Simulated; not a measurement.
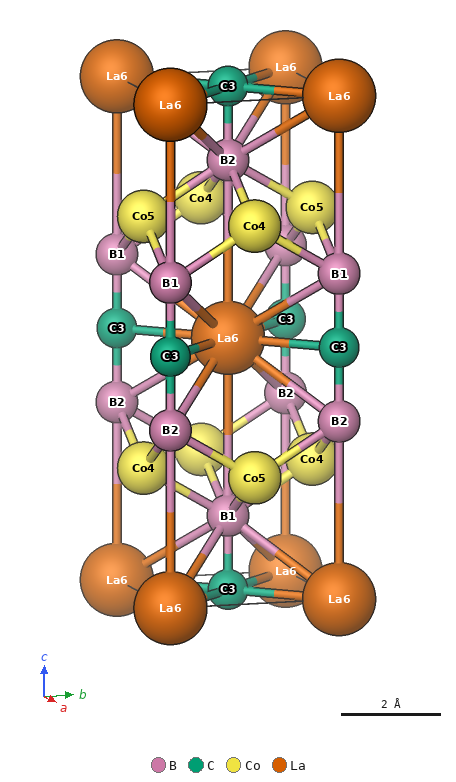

Fig. 1: The input geometry (ball-and-stick view of the cell 2 times as large as that of the calculation, set on its symmetry axes, seen slightly off an axis; atoms are numbered from 1 in the order of the input). An atom can appear more than once, as a periodic image.

## LaCo2B2C: geometry relaxation (part 1 of 3)

- system: LaCo2B2C (6 atoms in the cell)
- method: DFT PBE, scalar-relativistic, plane waves, PAW, spin-polarised

The structure derives from a Materials Project entry. It belongs to a series of runs on one base structure; here: Gd -> La on all its sites, cell and atoms relaxed. Figures and captions count atoms from 1; the log counts them from 0 in places.

## Log
```
basis.fft_grid_basis auto: the FFT boxes are laid along the combinations [[1, 0, 1], [0, 1, 1], [0, 0, 1]] of the cell's own vectors, 3.600, 3.600 and 5.784 Å long. The dense box has 25×25×40 points. Along the cell's own vectors, as sized, it would have 40×40×40, 2.56 times as many. Of the 16 symmetry operations that the crystal satisfies within crystal.symmetry.tolerance (time reversal apart; of a slab, those that keep its plane) the dense box along the cell's own vectors carries 16, and the one as laid loses 12 of those. basis.fft_grid_basis: typed keeps the cell's own vectors: state it where this run's energies or levels are differenced outside the engine with another run's, or held beside a run that keeps those vectors.
La: projections on atomic orbitals take those of the free atom [Kr 4d10] 4f0 5s2 5p6 5d1 6s2, of charge +0.00 (hamiltonian.pseudopotentials.projection_atoms); the dataset's partial waves leave at most 1.9e-5 of an orbital's norm unspanned inside its sphere
Engine: dft, aarch64-unknown-linux-gnu
Pseudopotentials: kind: paw
Pseudopotential: B, paw, valence charge 3, recommended cutoff 420 eV (normal), B.paw
Pseudopotential: C, paw, valence charge 4, recommended cutoff 420 eV (normal), C.paw
Pseudopotential: Co, paw, valence charge 17, recommended cutoff 420 eV (normal), Co.paw
Pseudopotential: La, paw, valence charge 11, recommended cutoff 420 eV (normal), La.paw
Functional definition: PBE
  parameter kappa = 0.804
  parameter beta = 0.06672455060314922
  exchange = pbe_x(kappa = kappa, mu = beta*pi^2/3)
  correlation = pbe_c(beta = beta)
Crystal: 6 atoms, lattice volume = 67.300 Å³
Basis set: ecut = 420 eV, 1317 PW (Γ), FFT grids on a1+a3, a2+a3, a3, exchange–correlation on 50×50×80 points (8 copies of the dense FFT grid, shifted against one another)
Bands: 34, of which v1, the nominal top of the filled ones, is band 28 counted from 1 (27 counted from 0)
Symmetry: 16 space group operations
Space group: I4/mmm (ITA 139), of the structure as read, at distance tolerance 4.1e-5 Å
Magnetic group: BNS 139.531 (UNI 1191), of the structure as read, at distance tolerance 4.1e-5 Å
k-points: 163 of 1728
Non-local potential: B, projectors of the file, l = 0: 2, l = 1: 2, l = 2: 1
Non-local potential: C, projectors of the file, l = 0: 2, l = 1: 2, l = 2: 1
Non-local potential: Co, projectors of the file, l = 0: 3, l = 1: 2, l = 2: 3, l = 3: 1
Non-local potential: La, projectors of the file, l = 0: 3, l = 1: 2, l = 2: 2, l = 3: 3
PAW form: soft (Blöchl's): semilocal exchange-correlation on the pseudo side does not see the compensation charge
PAW one-centre angular grid: B, 110 points (default); XC on 64 Gauss nodes
PAW one-centre angular grid: C, 110 points (default); XC on 64 Gauss nodes
PAW one-centre angular grid: Co, 590 points (default); XC on 64 Gauss nodes
PAW one-centre angular grid: La, 590 points (default); XC on 64 Gauss nodes
Initial density: superposition of atomic densities (chi_scale 0.1, normalization cell, long waves kept (reshape's long-wave potential 0.01 eV rms))
Starting moments: Σ|m| = 0.34 μB on 2 of 6 sites
Initial wavefunctions: pseudopotential atomic-orbital guess
Functional: x = pbe(κ = 0.804, μ = 0.2195149727645171), c = pbe(β = 0.06672455060314922)
SCF iter   1: F=—  HF=-17070.414380 eV  |F-HF|=—  |Δ(HF+E_count)|=         —  Δρ=1.32e-1 (↑1.32e-1 ↓1.21e-1)  dr2=4.10e1  dr2_m=2.60e-2  M=-0.416 μB ∫|m|=0.493 μB  β_m=1.00  ethr=3.10e-3  ⟨swp⟩=4.5  Hψ=44107  notcnv=0
preconditioner: auto → Kerker (q_TF=auto, 2.638 Å⁻¹)  [metal: Δε(μ)=0.002 eV  Ē_g=7.812 eV  σ=0.050 eV  W_gap=0.03  n_scr=24 (ndim 8)  ℏωp=27.5 eV  f_vac=0.000  D(μ)=4.98/eV (n_scr^D=54)]
spin=Collinear: Kerker preconditioning applied to the charge; magnetization (m = ρ↑ − ρ↓) channel mixes plain (no charge-response kernel on spin).
SCF iter   2: F=—  HF=-17068.947704 eV  |F-HF|=—  |Δ(HF+E_count)|=    1.47e0  Δρ=1.10e-1 (↑1.10e-1 ↓8.79e-2)  dr2=1.77e1  dr2_m=8.13e-2  M=-0.143 μB ∫|m|=0.223 μB  β_m=0.30  ethr=3.10e-3  ⟨swp⟩=3.8  Hψ=29243  notcnv=0  defer=546
SCF iter   3: F=—  HF=-17067.249150 eV  |F-HF|=—  |Δ(HF+E_count)|=    1.70e0  Δρ=1.95e-2 (↑1.83e-2 ↓1.95e-2)  dr2=1.26e0  dr2_m=4.76e-3  M=-0.251 μB ∫|m|=0.342 μB  β_m=0.30  ethr=3.10e-3  ⟨swp⟩=3.0  Hψ=25253  notcnv=0  defer=638
SCF iter   4: F=—  HF=-17067.046241 eV  |F-HF|=—  |Δ(HF+E_count)|=   2.03e-1  Δρ=1.60e-2 (↑1.60e-2 ↓9.95e-3)  dr2=4.32e-1  dr2_m=9.63e-3  M=-0.215 μB ∫|m|=0.294 μB  β_m=0.30  ethr=2.29e-3  ⟨swp⟩=2.6  Hψ=20603  notcnv=0  defer=570
SCF iter   5: F=—  HF=-17067.025717 eV  |F-HF|=—  |Δ(HF+E_count)|=   2.05e-2  Δρ=6.72e-3 (↑6.72e-3 ↓3.86e-3)  dr2=7.47e-2  dr2_m=2.80e-3  M=-0.236 μB ∫|m|=0.312 μB  β_m=1.00  ethr=7.85e-4  ⟨swp⟩=2.0  Hψ=12007  notcnv=0  defer=577
SCF iter   6: F=—  HF=-17067.017287 eV  |F-HF|=—  |Δ(HF+E_count)|=   8.43e-3  Δρ=1.90e-3 (↑1.90e-3 ↓1.70e-3)  dr2=8.79e-3  dr2_m=5.70e-5  M=-0.237 μB ∫|m|=0.313 μB  β_m=1.00  ethr=1.36e-4  ⟨swp⟩=2.0  Hψ=19207  notcnv=0  defer=577
SCF iter   7: F=—  HF=-17067.016560 eV  |F-HF|=—  |Δ(HF+E_count)|=   7.27e-4  Δρ=1.91e-3 (↑1.91e-3 ↓1.17e-3)  dr2=5.06e-3  dr2_m=1.20e-4  M=-0.248 μB ∫|m|=0.324 μB  β_m=1.00  ethr=1.60e-5  ⟨swp⟩=2.0  Hψ=19767  notcnv=0  defer=575
SCF iter   8: F=—  HF=-17067.017585 eV  |F-HF|=—  |Δ(HF+E_count)|=   1.02e-3  Δρ=2.42e-3 (↑2.42e-3 ↓1.84e-3)  dr2=1.01e-2  dr2_m=7.03e-5  M=-0.255 μB ∫|m|=0.331 μB  β_m=1.00  ethr=9.21e-6  ⟨swp⟩=1.0  Hψ=10594  notcnv=0  defer=575
SCF iter   9: F=—  HF=-17067.017235 eV  |F-HF|=—  |Δ(HF+E_count)|=   3.50e-4  Δρ=8.09e-4 (↑8.09e-4 ↓5.52e-4)  dr2=1.08e-3  dr2_m=2.32e-5  M=-0.259 μB ∫|m|=0.335 μB  β_m=1.00  ethr=9.21e-6  ⟨swp⟩=1.1  Hψ=10593  notcnv=0  defer=575
SCF iter  10: F=—  HF=-17067.017202 eV  |F-HF|=—  |Δ(HF+E_count)|=   3.33e-5  Δρ=3.54e-4 (↑3.54e-4 ↓1.23e-4)  dr2=9.50e-5  dr2_m=2.01e-5  M=-0.263 μB ∫|m|=0.338 μB  β_m=1.00  ethr=1.96e-6  ⟨swp⟩=1.5  Hψ=10849  notcnv=0  defer=574
SCF iter  11: F=—  HF=-17067.017288 eV  |F-HF|=—  |Δ(HF+E_count)|=   8.64e-5  Δρ=3.88e-4 (↑1.47e-4 ↓3.88e-4)  dr2=1.29e-4  dr2_m=1.40e-5  M=-0.266 μB ∫|m|=0.342 μB  β_m=1.00  ethr=1.73e-7  ⟨swp⟩=2.0  Hψ=18748  notcnv=0  defer=574
SCF iter  12: F=—  HF=-17067.017357 eV  |F-HF|=—  |Δ(HF+E_count)|=   6.86e-5  Δρ=2.84e-4 (↑9.56e-5 ↓2.84e-4)  dr2=2.78e-5  dr2_m=1.89e-5  M=-0.270 μB ∫|m|=0.346 μB  β_m=1.00  ethr=1.73e-7  ⟨swp⟩=1.4  Hψ=11087  notcnv=0  defer=574
SCF iter  13: F=—  HF=-17067.017409 eV  |F-HF|=—  |Δ(HF+E_count)|=   5.24e-5  Δρ=1.71e-4 (↑1.65e-4 ↓1.71e-4)  dr2=2.24e-7  dr2_m=1.72e-5  M=-0.273 μB ∫|m|=0.349 μB  β_m=1.00  ethr=5.05e-8  ⟨swp⟩=2.1  Hψ=14242  notcnv=0  defer=574
SCF iter  14: F=—  HF=-17067.017449 eV  |F-HF|=—  |Δ(HF+E_count)|=   4.00e-5  Δρ=1.69e-4 (↑1.69e-4 ↓1.36e-4)  dr2=7.21e-7  dr2_m=1.42e-5  M=-0.276 μB ∫|m|=0.353 μB  β_m=0.30  ethr=4.07e-10  ⟨swp⟩=3.0  Hψ=27007  notcnv=0  defer=574
Mixer restart at iter 14: flushing history
spin-set hold released at iteration 14 (site moments contracting): the magnetisation degrees of freedom join the quasi-Newton model from the next iteration; the mixer history was flushed
SCF iter  15: F=—  HF=-17067.017490 eV  |F-HF|=—  |Δ(HF+E_count)|=   4.11e-5  Δρ=2.31e-4 (↑2.31e-4 ↓2.13e-4)  dr2=5.76e-7  dr2_m=3.02e-5  M=-0.279 μB ∫|m|=0.356 μB  β_m=0.65  ethr=4.07e-10  ⟨swp⟩=2.9  Hψ=21941  notcnv=0  defer=574
SCF iter  16: F=—  HF=-17067.017559 eV  |F-HF|=—  |Δ(HF+E_count)|=   6.89e-5  Δρ=3.76e-4 (↑3.76e-4 ↓2.72e-4)  dr2=7.31e-6  dr2_m=6.47e-5  M=-0.286 μB ∫|m|=0.365 μB  β_m=0.82  ethr=4.07e-10  ⟨swp⟩=3.1  Hψ=28363  notcnv=0  defer=574
SCF iter  17: F=—  HF=-17067.017602 eV  |F-HF|=—  |Δ(HF+E_count)|=   4.33e-5  Δρ=6.27e-4 (↑1.95e-4 ↓6.27e-4)  dr2=3.28e-4  dr2_m=3.31e-5  M=-0.290 μB ∫|m|=0.370 μB  β_m=0.38  ethr=4.07e-10  ⟨swp⟩=3.5  Hψ=28823  notcnv=0  defer=574
SCF iter  18: F=—  HF=-17067.017589 eV  |F-HF|=—  |Δ(HF+E_count)|=   1.29e-5  Δρ=3.01e-4 (↑4.07e-5 ↓3.01e-4)  dr2=4.09e-5  dr2_m=1.58e-5  M=-0.294 μB ∫|m|=0.376 μB  β_m=0.79  ethr=4.07e-10  ⟨swp⟩=3.1  Hψ=25765  notcnv=0  defer=573
SCF iter  19: F=—  HF=-17067.017605 eV  |F-HF|=—  |Δ(HF+E_count)|=   1.54e-5  Δρ=8.30e-5 (↑3.51e-5 ↓8.30e-5)  dr2=2.73e-6  dr2_m=1.65e-6  M=-0.304 μB ∫|m|=0.391 μB  β_m=0.96  ethr=4.07e-10  ⟨swp⟩=3.2  Hψ=26600  notcnv=0  defer=573
SCF iter  20: F=—  HF=-17067.017607 eV  |F-HF|=—  |Δ(HF+E_count)|=   1.64e-6  Δρ=5.03e-5 (↑5.03e-5 ↓2.66e-5)  dr2=5.29e-7  dr2_m=8.37e-7  M=-0.307 μB ∫|m|=0.395 μB  β_m=0.87  ethr=4.07e-10  ⟨swp⟩=2.6  Hψ=20739  notcnv=0  defer=573
iter 21 did not close the SCF: its close was put off for a magnetic moment that had not settled (scf_convergence_deferred on its scf_iter line)
SCF iter  21: F=-17067.017607 eV  HF=-17067.017607 eV  |F-HF|=2.01e-8  |Δ(HF+E_count)|=   3.71e-7  Δρ=8.34e-6 (↑5.08e-6 ↓8.34e-6)  dr2=2.72e-8  dr2_m=2.01e-8  M=-0.308 μB ∫|m|=0.398 μB  β_m=0.79  ethr=1.82e-10  ⟨swp⟩=10.6  Hψ=57755  notcnv=0
SCF iter  22: F=-17067.017607 eV  HF=-17067.017607 eV  |F-HF|=5.71e-8  |Δ(HF+E_count)|=   1.63e-8  Δρ=5.90e-6 (↑5.90e-6 ↓4.61e-6)  dr2=6.27e-8  dr2_m=3.17e-10  M=-0.309 μB ∫|m|=0.398 μB  ethr=4.95e-11  ⟨swp⟩=3.0  Hψ=36856  notcnv=0
SCF 1 converged in 22 iterations: F = -17067.017607 eV  dr2 = 6.27e-8
  greatest PAW one-centre occupation: 1.000 electrons in one spin orbital (limit 2), on the Co atom at site 4 (counted from 0), in its partial waves of l = 0
relax step   1: F+E_penalty+E_count = -17067.01760685 eV  Δ(F+E_penalty+E_count) = +0.000e0 eV  max|allowed force component| = 3.408e-2 eV/Å  Δτ_max = 0.0000 Å  P = +7.085 GPa  Ω = 67.300 Å³  (22 SCF iters, dr2 threshold 1.00e-7 eV, accepted)
Crystal: 6 atoms, lattice volume = 69.598 Å³
Basis set: ecut = 420 eV, 1341 PW (Γ), FFT grids on a1+a3, a2+a3, a3, exchange–correlation on 50×50×80 points (8 copies of the dense FFT grid, shifted against one another)
Initial density: handed on by an earlier stage of this run
Starting moments: Σ|m| = 0.34 μB on 2 of 6 sites; this step starts from the density that it was given
Initial wavefunctions: those handed on with the density
iter 1 solved again at ethr=2.42e-3 eV; its pass at ethr=3.10e-3 eV (dr2=1.33e0 eV) is discarded
SCF iter   1: F=—  HF=-17067.260753 eV  |F-HF|=—  |Δ(HF+E_count)|=         —  Δρ=2.52e-2 (↑2.52e-2 ↓1.55e-2)  dr2=1.32e0  dr2_m=2.02e-2  M=-0.176 μB ∫|m|=0.276 μB  β_m=0.30  ethr=2.42e-3  ⟨swp⟩=1.0  Hψ=73788  notcnv=0
preconditioner: auto → Kerker (q_TF=auto, 2.623 Å⁻¹)  [metal: Δε(μ)=0.002 eV  Ē_g=7.497 eV  σ=0.050 eV  W_gap=0.02  n_scr=24 (ndim 8)  ℏωp=27.1 eV  f_vac=0.000  D(μ)=3.44/eV (n_scr^D=32)]
spin=Collinear: Kerker preconditioning applied to the charge; magnetization (m = ρ↑ − ρ↓) channel mixes plain (no charge-response kernel on spin).
SCF iter   2: F=—  HF=-17067.205012 eV  |F-HF|=—  |Δ(HF+E_count)|=   5.57e-2  Δρ=1.72e-2 (↑1.72e-2 ↓1.55e-2)  dr2=4.34e-1  dr2_m=6.81e-4  M=-0.297 μB ∫|m|=0.385 μB  β_m=0.24  ethr=2.41e-3  ⟨swp⟩=2.7  Hψ=16701  notcnv=0
SCF iter   3: F=—  HF=-17067.165259 eV  |F-HF|=—  |Δ(HF+E_count)|=   3.98e-2  Δρ=4.22e-3 (↑4.22e-3 ↓3.38e-3)  dr2=7.85e-2  dr2_m=2.27e-3  M=-0.236 μB ∫|m|=0.328 μB  β_m=0.35  ethr=7.88e-4  ⟨swp⟩=2.1  Hψ=17736  notcnv=0  defer=413
SCF iter   4: F=—  HF=-17067.153625 eV  |F-HF|=—  |Δ(HF+E_count)|=   1.16e-2  Δρ=2.49e-3 (↑2.08e-3 ↓2.49e-3)  dr2=8.35e-3  dr2_m=9.05e-5  M=-0.251 μB ∫|m|=0.334 μB  β_m=0.68  ethr=1.43e-4  ⟨swp⟩=2.0  Hψ=20063  notcnv=0  defer=578
SCF iter   5: F=—  HF=-17067.152788 eV  |F-HF|=—  |Δ(HF+E_count)|=   8.37e-4  Δρ=1.06e-3 (↑1.06e-3 ↓4.74e-4)  dr2=2.39e-3  dr2_m=9.95e-5  M=-0.241 μB ∫|m|=0.321 μB  β_m=0.66  ethr=1.52e-5  ⟨swp⟩=2.0  Hψ=17565  notcnv=0  defer=578
SCF iter   6: F=—  HF=-17067.152547 eV  |F-HF|=—  |Δ(HF+E_count)|=   2.40e-4  Δρ=6.49e-4 (↑6.49e-4 ↓1.91e-4)  dr2=5.87e-4  dr2_m=4.21e-5  M=-0.240 μB ∫|m|=0.318 μB  β_m=0.80  ethr=4.35e-6  ⟨swp⟩=1.0  Hψ=10541  notcnv=0  defer=578
SCF iter   7: F=—  HF=-17067.152528 eV  |F-HF|=—  |Δ(HF+E_count)|=   1.93e-5  Δρ=5.52e-4 (↑5.52e-4 ↓2.04e-4)  dr2=3.37e-4  dr2_m=2.08e-5  M=-0.238 μB ∫|m|=0.314 μB  β_m=0.90  ethr=1.07e-6  ⟨swp⟩=1.3  Hψ=10885  notcnv=0  defer=579
SCF iter   8: F=—  HF=-17067.152513 eV  |F-HF|=—  |Δ(HF+E_count)|=   1.48e-5  Δρ=1.93e-4 (↑1.93e-4 ↓4.31e-5)  dr2=2.18e-5  dr2_m=6.80e-6  M=-0.236 μB ∫|m|=0.310 μB  β_m=0.95  ethr=6.13e-7  ⟨swp⟩=1.6  Hψ=12002  notcnv=0  defer=579
SCF iter   9: F=—  HF=-17067.152522 eV  |F-HF|=—  |Δ(HF+E_count)|=   8.80e-6  Δρ=2.39e-4 (↑2.28e-4 ↓2.39e-4)  dr2=1.31e-4  dr2_m=4.92e-8  M=-0.234 μB ∫|m|=0.307 μB  β_m=0.95  ethr=3.96e-8  ⟨swp⟩=2.0  Hψ=19218  notcnv=0  defer=579
SCF iter  10: F=—  HF=-17067.152515 eV  |F-HF|=—  |Δ(HF+E_count)|=   7.32e-6  Δρ=7.67e-5 (↑7.67e-5 ↓3.66e-5)  dr2=6.09e-6  dr2_m=3.04e-7  M=-0.229 μB ∫|m|=0.301 μB  β_m=0.97  ethr=3.96e-8  ⟨swp⟩=2.0  Hψ=14253  notcnv=0  defer=579
SCF iter  11: F=—  HF=-17067.152515 eV  |F-HF|=—  |Δ(HF+E_count)|=   1.55e-7  Δρ=3.24e-5 (↑3.24e-5 ↓1.55e-5)  dr2=1.21e-6  dr2_m=6.59e-8  M=-0.229 μB ∫|m|=0.300 μB  β_m=0.99  ethr=1.11e-8  ⟨swp⟩=1.4  Hψ=12129  notcnv=0  defer=579
iter 12 did not close the SCF: its close was put off for a magnetic moment that had not settled (scf_convergence_deferred on its scf_iter line)
SCF iter  12: F=-17067.152515 eV  HF=-17067.152515 eV  |F-HF|=9.06e-8  |Δ(HF+E_count)|=   3.75e-8  Δρ=8.91e-6 (↑8.91e-6 ↓5.61e-6)  dr2=9.78e-8  dr2_m=3.17e-9  M=-0.228 μB ∫|m|=0.299 μB  β_m=0.85  ethr=1.09e-9  ⟨swp⟩=9.8  Hψ=48120  notcnv=0
iter 13 did not close the SCF: its close was put off until two iterations running show no level that it waits for move by more than its bar (scf_convergence_deferred on its scf_iter line)
SCF iter  13: F=-17067.152515 eV  HF=-17067.152515 eV  |F-HF|=7.29e-9  |Δ(HF+E_count)|=   9.31e-9  Δρ=2.30e-6 (↑2.30e-6 ↓2.16e-6)  dr2=8.75e-9  dr2_m=3.98e-10  M=-0.228 μB ∫|m|=0.299 μB  β_m=0.90  ethr=1.78e-10  ⟨swp⟩=2.9  Hψ=32016  notcnv=0
SCF iter  14: F=-17067.152515 eV  HF=-17067.152515 eV  |F-HF|=9.06e-10  |Δ(HF+E_count)|=  3.93e-10  Δρ=8.78e-7 (↑8.78e-7 ↓6.29e-7)  dr2=1.19e-9  dr2_m=5.23e-11  M=-0.228 μB ∫|m|=0.299 μB  ethr=1.59e-11  ⟨swp⟩=1.3  Hψ=26041  notcnv=0
the search or the solves at the SCF's close seem to have found levels that the self-consistency loop had missed (the run counts 6). By its estimate they hold under 1e-12 electrons; where the run keeps them, the occupations were computed again with them
SCF 2 converged in 14 iterations: F = -17067.152515 eV  dr2 = 1.19e-9
[... from here on the iterations of each SCF are left out, up to the last one ...]
relax step   2: F+E_penalty+E_count = -17067.15251464 eV  Δ(F+E_penalty+E_count) = -1.349e-1 eV  max|allowed force component| = 1.697e-1 eV/Å  Δτ_max = 0.0294 Å  P = -0.165 GPa  Ω = 69.598 Å³  energy of the carried Pulay correction = -2.783e-3 eV  (14 SCF iters, dr2 threshold 6.00e-7 eV, accepted)
Crystal: 6 atoms, lattice volume = 69.638 Å³
Basis set: ecut = 420 eV, 1349 PW (Γ), FFT grids on a1+a3, a2+a3, a3, exchange–correlation on 50×50×80 points (8 copies of the dense FFT grid, shifted against one another)
preconditioner: auto → Kerker (q_TF=auto, 2.623 Å⁻¹)  [metal: Δε(μ)=0.003 eV  Ē_g=7.466 eV  σ=0.050 eV  W_gap=0.03  n_scr=24 (ndim 8)  ℏωp=27.1 eV  f_vac=0.000  D(μ)=3.81/eV (n_scr^D=32)]
spin=Collinear: Kerker preconditioning applied to the charge; magnetization (m = ρ↑ − ρ↓) channel mixes plain (no charge-response kernel on spin).
SCF 3 converged in 12 iterations: F = -17067.158805 eV  dr2 = 8.85e-9
relax step   3: F+E_penalty+E_count = -17067.15880476 eV  Δ(F+E_penalty+E_count) = -6.290e-3 eV  max|allowed force component| = 8.492e-2 eV/Å  Δτ_max = 0.0049 Å  P = -0.279 GPa  Ω = 69.638 Å³  energy of the carried Pulay correction = -2.830e-3 eV  (12 SCF iters, dr2 threshold 6.00e-7 eV, accepted)
Crystal: 6 atoms, lattice volume = 69.534 Å³
preconditioner: auto → Kerker (q_TF=auto, 2.624 Å⁻¹)  [metal: Δε(μ)=0.002 eV  Ē_g=7.465 eV  σ=0.050 eV  W_gap=0.02  n_scr=24 (ndim 8)  ℏωp=27.1 eV  f_vac=0.000  D(μ)=4.00/eV (n_scr^D=32)]
spin=Collinear: Kerker preconditioning applied to the charge; magnetization (m = ρ↑ − ρ↓) channel mixes plain (no charge-response kernel on spin).
SCF 4 converged in 11 iterations: F = -17067.159698 eV  dr2 = 1.93e-7
relax step   4: F+E_penalty+E_count = -17067.15969757 eV  Δ(F+E_penalty+E_count) = -8.928e-4 eV  max|allowed force component| = 1.137e-3 eV/Å  Δτ_max = 0.0002 Å  P = +0.050 GPa  Ω = 69.534 Å³  energy of the carried Pulay correction = -2.707e-3 eV  (11 SCF iters, dr2 threshold 6.00e-7 eV, accepted)
Initial wavefunctions: pseudopotential atomic-orbital guess (no wavefunctions were taken with the density)
preconditioner: auto → Kerker (q_TF=auto, 2.624 Å⁻¹)  [metal: Δε(μ)=0.001 eV  Ē_g=7.459 eV  σ=0.050 eV  W_gap=0.01  n_scr=24 (ndim 8)  ℏωp=27.1 eV  f_vac=0.000  D(μ)=4.07/eV (n_scr^D=32)]
spin=Collinear: Kerker preconditioning applied to the charge; magnetization (m = ρ↑ − ρ↓) channel mixes plain (no charge-response kernel on spin).
SCF 5 converged in 9 iterations: F = -17067.164485 eV  dr2 = 9.98e-11
```

Cost: the PBE cell relaxation behind this (6 atoms in its input) took 54 s on 8 threads of Arm Neoverse V2, with a peak memory of 0.92 GiB. Launch command: `dft run input.yaml --threads 8 --pin off --max-ram 14336MiB --backend cpu --events-out ev --progress --plain --runs-dir out`. The host was shared, and the program was a development build.
